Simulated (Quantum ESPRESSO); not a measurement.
# Be 2p states at the surface of Be

A free-standing slab of Be with (100) faces, 16 atomic layers thick. Calculated in Quantum ESPRESSO with the PBEsol functional (a plane-wave cutoff of 544 eV and 16 × 10 × 1 k-points). Curves are smoothed (Gaussian, σ = 0.15 eV).

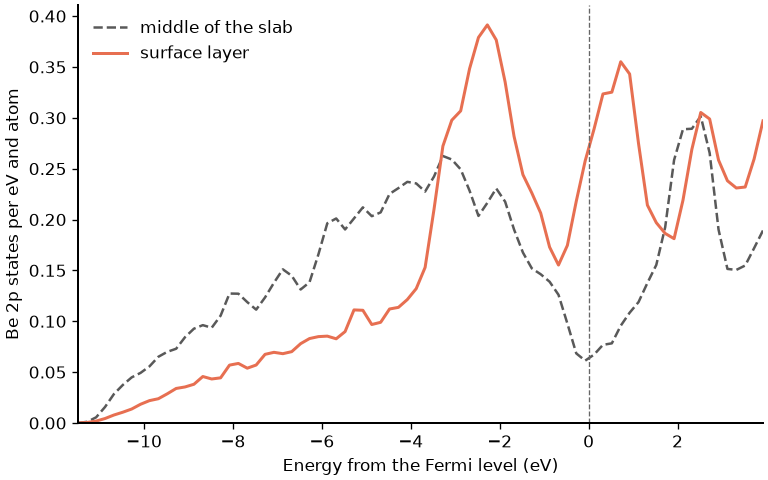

In the range drawn the filled Be 2p states of a surface atom lie at −3.33 eV on average, those of an atom in the middle of the slab at −4.62 eV. At the Fermi level the surface atom has 0.27 Be 2p states per eV, the inner one 0.064.

So thin a slab has no true bulk in its middle.

Measured cost of this study's runs, whether or not they are used above (PBEsol, Be, 16 atoms, k-mesh 16×10×1, cutoff 544.2 eV), all on 4 MPI ranks of Arm Neoverse V1, shared host:

| program | run | wall time |
| --- | --- | --- |
| Quantum ESPRESSO's pw.x | SCF | 2.5 min |
| Quantum ESPRESSO's projwfc.x | projections | 4.1 s |

Each time is that of one step. Some steps read the files of earlier runs, which need not all be listed here.

[This study's Quantum ESPRESSO runs used version 7.5.]
